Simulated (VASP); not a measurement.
**Born-charge calculation of YScO₃ (part 1 of 3)**

YScO₃ (P6₃/mmc, 10 atoms in the cell), computed with Kohn-Sham DFT of a periodic cell, LDA, VASP PAW LDA potentials, recommended, no spin polarisation (VASP 6.6.1).

The structure derives from a Materials Project entry.

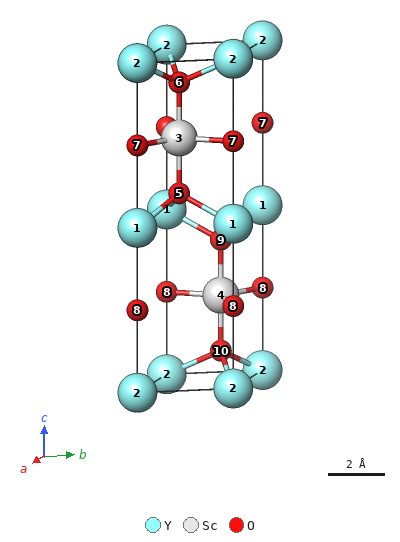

Figure 1. The structure (ball-and-stick view of the cell of the calculation, seen slightly off an axis; atoms are numbered from 1 in the order of the input). An atom can appear more than once, as a periodic image.

**INCAR**
```
PREC     = Accurate       # precision mode
ENCUT    = 350            # plane-wave cutoff, eV
EDIFF    = 1E-8           # SCF threshold, eV
ISMEAR   = 0              # smearing method
SIGMA    = 0.02           # smearing width, eV
LREAL    = F              # projectors in reciprocal space
LASPH    = T              # aspherical terms in the spheres
NELM     = 60             # most SCF steps
ALGO     = Normal         # electronic algorithm
ISIF     = 2              # what is computed and relaxed
LWAVE    = F              # write WAVECAR
LCHARG   = F              # write CHGCAR
LEPSILON = T              # dielectric tensor by DFPT
IBRION   = 8              # ionic algorithm
NSW      = 1              # ionic steps
```

**KPOINTS**
```
regular mesh
0
Gamma
  6 6 2
```

**POSCAR**
```
YScO3
1.0
    3.5236600000      0.0000000000      0.0000000000
   -1.7618300000      3.0515800000      0.0000000000
    0.0000000000      0.0000000000     12.0616300000
Y Sc O
2 2 6
Direct
    0.0000000000      0.0000000000      0.5000000000
    0.0000000000      0.0000000000      0.0000000000
    0.6666700000      0.3333300000      0.7500000000
    0.3333300000      0.6666700000      0.2500000000
    0.6666700000      0.3333300000      0.5816900000
    0.6666700000      0.3333300000      0.9183100000
    0.0000000000      0.0000000000      0.7500000000
    0.0000000000      0.0000000000      0.2500000000
    0.3333300000      0.6666700000      0.4183100000
    0.3333300000      0.6666700000      0.0816900000
```

Hardware: 1 thread of Intel Xeon @ 2.50GHz (Skylake/Cascade Lake), 64 GiB of memory available, shared host.

Launch command:
```bash
cat potpaw_LDA.64/Y_sv/POTCAR potpaw_LDA.64/Sc_sv/POTCAR potpaw_LDA.64/O/POTCAR > POTCAR
mpirun -np 1 vasp_std > vasp.out
```

**OSZICAR**
```
N       E                     dE             d eps       ncg     rms          rms(c)
DAV:   1     0.106440304527E+04    0.10644E+04   -0.30330E+04  2536   0.134E+03
DAV:   2     0.714869243905E+02   -0.99292E+03   -0.97130E+03  2952   0.537E+02
DAV:   3    -0.105585589377E+03   -0.17707E+03   -0.16858E+03  4168   0.199E+02
DAV:   4    -0.116649333872E+03   -0.11064E+02   -0.10975E+02  4248   0.551E+01
DAV:   5    -0.117180221868E+03   -0.53089E+00   -0.52951E+00  4336   0.117E+01    0.565E+01
DAV:   6    -0.987044982974E+02    0.18476E+02   -0.95086E+01  4232   0.625E+01    0.511E+01
DAV:   7    -0.989434898558E+02   -0.23899E+00   -0.97338E+00  3952   0.157E+01    0.332E+01
DAV:   8    -0.987636840974E+02    0.17981E+00   -0.36997E+00  3864   0.104E+01    0.407E+00
DAV:   9    -0.985738013209E+02    0.18988E+00   -0.80890E-01  3568   0.447E+00    0.962E-01
DAV:  10    -0.985730863348E+02    0.71499E-03   -0.11707E-01  4176   0.178E+00    0.624E-01
[... 421 further cycles ...]
RMM:  19    -0.380010651172E+00    0.12113E-06   -0.31937E-06  6435   0.547E-04    0.762E-06
RMM:  20    -0.380010568689E+00    0.82483E-07   -0.23473E-06  6312   0.543E-04    0.264E-06
RMM:  21    -0.380010504210E+00    0.64479E-07   -0.16307E-06  6298   0.540E-04    0.433E-06
RMM:  22    -0.380010464124E+00    0.40085E-07   -0.12081E-06  6024   0.538E-04    0.185E-06
RMM:  23    -0.380010429536E+00    0.34589E-07   -0.82945E-07  6183   0.538E-04    0.317E-06
RMM:  24    -0.380010414089E+00    0.15447E-07   -0.66638E-07  5620   0.536E-04    0.760E-07
RMM:  25    -0.380010395952E+00    0.18137E-07   -0.42762E-07  5354   0.537E-04    0.277E-06
RMM:  26    -0.380010386832E+00    0.91200E-08   -0.34656E-07  5231   0.536E-04    0.923E-07
RMM:  27    -0.380010372249E+00    0.14583E-07   -0.15464E-07  5151   0.536E-04    0.255E-06
RMM:  28    -0.380010365995E+00    0.62541E-08   -0.64739E-08  5139   0.536E-04    0.103E-06
 Linear response finished
```

**Parts of OUTCAR**
```
PREC = Accurate
   ENCUT = 350
   EDIFF = 1E-8
   ISMEAR = 0
   LREAL = F
   LASPH = T
   NELM = 60
   ISIF = 2
   LEPSILON = T
   IBRION = 8
   NSW = 1

 ion  position               nearest neighbor table
   1  0.000  0.000  0.500-   5 2.26   9 2.26   5 2.26   9 2.26   5 2.26   9 2.26   8 3.02   7 3.02
                             3 3.64   4 3.64   4 3.64   3 3.64   3 3.64   4 3.64
   2  0.000  0.000  0.000-   6 2.26  10 2.26   6 2.26  10 2.26   6 2.26  10 2.26   8 3.02   7 3.02
                             3 3.64   4 3.64   4 3.64   3 3.64   3 3.64   4 3.64
   3  0.667  0.333  0.750-   5 2.03   6 2.03   7 2.03   7 2.03   7 2.03   1 3.64   2 3.64   2 3.64
                             1 3.64   2 3.64   1 3.64
   4  0.333  0.667  0.250-   9 2.03  10 2.03   8 2.03   8 2.03   8 2.03   1 3.64   2 3.64   2 3.64
                             1 3.64   2 3.64   1 3.64
   5  0.667  0.333  0.582-   3 2.03   1 2.26   1 2.26   1 2.26
   6  0.667  0.333  0.918-   3 2.03   2 2.26   2 2.26   2 2.26
   7  0.000  0.000  0.750-   3 2.03   3 2.03   3 2.03   1 3.02   2 3.02
   8  0.000  0.000  0.250-   4 2.03   4 2.03   4 2.03   1 3.02   2 3.02
   9  0.333  0.667  0.418-   4 2.03   1 2.26   1 2.26   1 2.26
  10  0.333  0.667  0.082-   4 2.03   2 2.26   2 2.26   2 2.26

  LATTYP: Found a hexagonal cell.
 ALAT       =     3.5236600000
 C/A-ratio  =     3.4230402479

  Lattice vectors:

 A1 = (   3.5236600000,   0.0000000000,   0.0000000000)
 A2 = (  -1.7618300000,   3.0515800000,   0.0000000000)
 A3 = (   0.0000000000,   0.0000000000,  12.0616300000)

Analysis of symmetry for initial positions (statically):
=====================================================================
 Subroutine PRICEL returns:
 Original cell was already a primitive cell.

 Routine SETGRP: Setting up the symmetry group for a
 hexagonal supercell.

 Subroutine GETGRP returns: Found  8 space group operations
 (whereof  4 operations were pure point group operations)
 out of a pool of 24 trial point group operations.

The static configuration has the point symmetry C_2h.
 The point group associated with its full space group is D_2h.

Analysis of symmetry for dynamics (positions and initial velocities):
=====================================================================
 Subroutine PRICEL returns:
 Original cell was already a primitive cell.

 Routine SETGRP: Setting up the symmetry group for a
 hexagonal supercell.

 Subroutine GETGRP returns: Found  8 space group operations
 (whereof  4 operations were pure point group operations)
 out of a pool of 24 trial point group operations.

The dynamic configuration has the point symmetry C_2h.
 The point group associated with its full space group is D_2h.

 Subroutine INISYM returns: Found  8 space group operations
 (whereof  4 operations are pure point group operations),
 and found     1 'primitive' translations

----------------------------------------------------------------------------------------

                                     Primitive cell

  volume of cell :     129.6955

  direct lattice vectors                    reciprocal lattice vectors
     3.523660000  0.000000000  0.000000000     0.283795826  0.163849547  0.000000000
    -1.761830000  3.051580000  0.000000000     0.000000000  0.327699094  0.000000000
     0.000000000  0.000000000 12.061630000     0.000000000  0.000000000  0.082907534

  length of vectors
     3.523660000  3.523660802 12.061630000     0.327699168  0.327699094  0.082907534

  position of ions in fractional coordinates (direct lattice)
     0.000000000  0.000000000  0.500000000
     0.000000000  0.000000000  0.000000000
     0.666670000  0.333330000  0.750000000
     0.333330000  0.666670000  0.250000000
     0.666670000  0.333330000  0.581690000
     0.666670000  0.333330000  0.918310000
     0.000000000  0.000000000  0.750000000
     0.000000000  0.000000000  0.250000000
     0.333330000  0.666670000  0.418310000
     0.333330000  0.666670000  0.081690000

  ion indices of the primitive-cell ions
   primitive index   ion index
                 1           1
                 2           2
                 3           3
                 4           4
                 5           5
                 6           6
                 7           7
                 8           8
                 9           9
                10          10

----------------------------------------------------------------------------------------

 KPOINTS: regular mesh

Automatic generation of k-mesh.
 Grid dimensions read from file:
 generate k-points for:    6    6    2

 Generating k-lattice:

  Cartesian coordinates                     Fractional coordinates (reciprocal lattice)
     0.047299304  0.027308258  0.000000000     0.166666667  0.000000000  0.000000000
     0.000000000  0.054616516  0.000000000     0.000000000  0.166666667  0.000000000
     0.000000000  0.000000000  0.041453767     0.000000000  0.000000000  0.500000000

  Length of vectors
     0.054616528  0.054616516  0.041453767

  Shift w.r.t. Gamma in fractional coordinates (k-lattice)
     0.000000000  0.000000000  0.000000000

 Subroutine IBZKPT returns following result:
 ===========================================

 Found     26 irreducible k-points:

 Following reciprocal coordinates:
            Coordinates               Weight
  0.000000  0.000000  0.000000      1.000000
  0.166667  0.000000  0.000000      4.000000
 -0.166667  0.166667  0.000000      2.000000
  0.333333  0.000000  0.000000      4.000000
 -0.333333  0.333333  0.000000      2.000000
  0.500000 -0.000000  0.000000      2.000000
  0.500000  0.500000  0.000000      1.000000
  0.166667  0.166667  0.000000      2.000000
 -0.166667  0.333333  0.000000      4.000000
  0.333333  0.166667  0.000000      4.000000
 -0.166667  0.500000  0.000000      4.000000
  0.500000  0.333333  0.000000      4.000000
  0.333333  0.333333  0.000000      2.000000
  0.000000  0.000000  0.500000      1.000000
  0.166667  0.000000  0.500000      4.000000
 -0.166667  0.166667  0.500000      2.000000
  0.333333  0.000000  0.500000      4.000000
 -0.333333  0.333333  0.500000      2.000000
  0.500000 -0.000000  0.500000      2.000000
  0.500000  0.500000  0.500000      1.000000
  0.166667  0.166667  0.500000      2.000000
 -0.166667  0.333333  0.500000      4.000000
  0.333333  0.166667  0.500000      4.000000
 -0.166667  0.500000  0.500000      4.000000
 [... further k-points ...]
   k-points           NKPTS =     26   k-points in BZ     NKDIM =     26   number of bands    NBANDS=     48
   number of dos      NEDOS =    301   number of ions     NIONS =     10
   total plane-waves  NPLWV =  46080
   dimension x,y,z NGX =    24 NGY =   24 NGZ =   80
   dimension x,y,z NGXF=    48 NGYF=   48 NGZF=  160
   ions per type =               2   2   6
   NGX,Y,Z   is equivalent  to a cutoff of  11.32, 11.32, 11.03 a.u.
   NGXF,Y,Z  is equivalent  to a cutoff of  22.65, 22.65, 22.05 a.u.
 SYSTEM =  unknown system
   PREC   = accura    normal or accurate (medium, high low for compatibility)
   ISTART =      0    job   : 0-new  1-cont  2-samecut
   ICHARG =      2    charge: 1-file 2-atom 10-const
   ISPIN  =      1    spin polarized calculation?
   LNONCOLLINEAR =      F non collinear calculations
   LSORBIT =      F    spin-orbit coupling
   LASPH  =      T    aspherical Exc in radial PAW
   ENCUT  =  350.0 eV  25.72 Ry    5.07 a.u.   5.38  5.38 18.40*2*pi/ulx,y,z
   NELM   =     60;   NELMIN=  2; NELMDL= -5     # of ELM steps
   EDIFF  = 0.1E-07   stopping-criterion for ELM
   LREAL  =      F    real-space projection
   EDIFFG = 0.1E-06   stopping-criterion for IOM
   NSW    =      1    number of steps for IOM
   IBRION =      8    ionic relax: 0-MD 1-quasi-New 2-CG
   NFREE  =      0    steps in history (QN), initial steepest desc. (CG)
   ISIF   =      2    stress and relaxation
   ISYM   =      2    0-nonsym 1-usesym 2-fastsym
   POTIM  = 0.5000    time-step for ionic-motion
   TEBEG  =    0.0;   TEEND  =   0.0 temperature during run
   PSTRESS=    0.0 pullay stress
   NELECT =      80.0000    total number of electrons
   NUPDOWN=      -1.0000    fix difference up-down
   EMIN   =  10.00;   EMAX   =-10.00  energy-range for DOS
   EFERMI =   0.00;   METHOD = LEGACY
   ISMEAR =     0;   SIGMA  =   0.02  broadening in eV -4-tet -1-fermi 0-gaus
   EFERMI_NEDOS =   21; number of points for ismear=-14 and -15
   IALGO  =     38    algorithm
   IMIX   =      4    mixing-type and parameters
     AMIX     =   0.40;   BMIX     =  1.00
     AMIX_MAG =   1.60;   BMIX_MAG =  1.00
  volume/ion in A,a.u.               =      12.97        87.52
  Fermi-wavevector in a.u.,A,eV,Ry     =   1.393574  2.633472 26.423158  1.942047
  Thomas-Fermi vector in A             =   2.517207
   LORBIT       =      0    0 simple, 1 ext, 2 COOP (PROOUT), +10 PAW based schemes
   GGA     = CA    functional components
   LHFCALC =     F    Hartree Fock is set to
   AEXX    =    0.0000 exact exchange contribution
   IVDW    =     0    specifies the selected vdW correction
   LEPSILON=     T    determine dielectric tensor
   LRPA    =     F    only Hartree local field effects (RPA)
 non-spin polarized calculation
 Gauss-broadening in eV      SIGMA  =   0.02
  energy-cutoff  :      350.00
  volume of cell :      129.70
 maximum number of plane-waves:      1981
 NGX is ok and might be reduce to    24
   NGX = 11   NGY = 11   NGZ = 37

--------------------------------------- Ionic step        1  -------------------------------------------

 number of electron      80.0000016 magnetization

 E-fermi :   2.3758     XC(G=0): -11.2520     alpha+bet :-12.0080

 val. band max:        2.1620412738   @ k =   0.3333   0.3333   0.0000
 cond. band min:       5.3384400183   @ k =   0.3333   0.3333   0.0000
 fundamental gap:      3.1763987445
 Fermi energy:         2.3758016128

 k-point     1 :       0.0000    0.0000    0.0000
  band No.  band energies     occupation
      1     -44.3091      2.00000
      2     -44.3091      2.00000
      3     -37.0675      2.00000
      4     -37.0673      2.00000
      5     -23.4223      2.00000
      6     -23.4127      2.00000
      7     -23.3257      2.00000
      8     -23.3257      2.00000
      9     -23.3257      2.00000
     10     -23.3257      2.00000
     11     -17.8365      2.00000
     12     -17.7457      2.00000
     13     -16.9847      2.00000
     14     -16.9847      2.00000
     15     -16.9844      2.00000
     16     -16.9844      2.00000
     17     -14.3451      2.00000
     18     -14.1445      2.00000
     19     -13.7501      2.00000
     20     -13.5546      2.00000
     21     -12.5495      2.00000
     22     -12.1873      2.00000
     23      -1.3454      2.00000
     24      -0.9612      2.00000
     25      -0.9501      2.00000
     26      -0.9501      2.00000
     27      -0.8927      2.00000
     28      -0.8927      2.00000
     29      -0.6706      2.00000
     30      -0.6706      2.00000
     31      -0.4836      2.00000
     32      -0.4836      2.00000
     33      -0.0616      2.00000
     34       0.2292      2.00000
     35       1.0260      2.00000
     36       1.4034      2.00000
     37       1.4034      2.00000
     38       1.7007      2.00000
     39       1.7007      2.00000
     40       2.1290      2.00000
     41       6.1879      0.00000
     42       6.6728      0.00000
     43       7.2693      0.00000
     44       7.2693      0.00000
     45       7.8380      0.00000
     46       7.8380      0.00000
     47       8.4006      0.00000
     48       8.4006      0.00000
```

Timing: the VASP run behind this (10 atoms in its input) took 81 min (wall time) on one MPI rank of Intel Xeon Platinum 8259CL (Skylake/Cascade Lake). The machine was shared with other jobs, which can slow a run.
